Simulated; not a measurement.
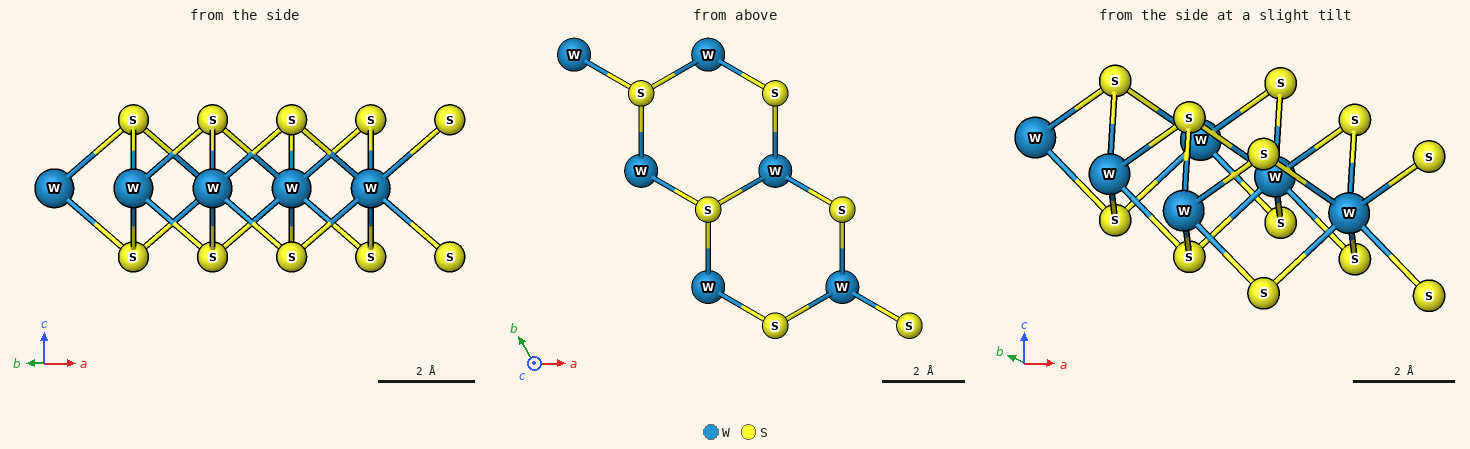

A ball-and-stick picture of a periodic sheet, seen from the side, from above and from the side at a slight tilt. The surface normal points up in side views; the vacuum is left out. 2×3 cells are drawn in the plane, with atoms at the edges repeated.

The cell holds 1 W, 2 S.

> Give the termination of both faces.

The top face ends in S, the bottom face in S. The two faces are alike.

> What is the thickness of the slab?

About 2.9 Å from the lowest to the highest atom.

> Count the planes and say what each contains, starting at the top.

Three planes: S / W / S.

> What bonds hold it together?

Each W has six S in a distorted trigonal prismatic arrangement at about 2.4 Å. About every S there are three W in a trigonal pyramidal arrangement at about 2.4 Å. Not all metal-metal contacts are counted. The bonds build WS2 layers parallel to the surface.

The structure was taken from a structure listed in the Materials Project. The cell was then strained or its atoms displaced on purpose. It was run through an electronic-structure code as a DFT input.

At this level of theory the run's own cell isn't at rest (forces up to 1.7 eV/Å), so its distances can differ from those at equilibrium, the more so the softer the solid.

Timing: the PBEsol single point behind this (3 atoms in its input) needed 17 s on one thread of Intel Xeon at 2.5 GHz (Skylake/Cascade Lake), with a peak memory of 0.4 GiB. The command was `dft run input.yaml --threads 1 --pin off --max-ram 2560MiB --backend cpu --events-out ev --progress --plain --runs-dir out`. The host was shared, so the time is rough. The program was a development build.
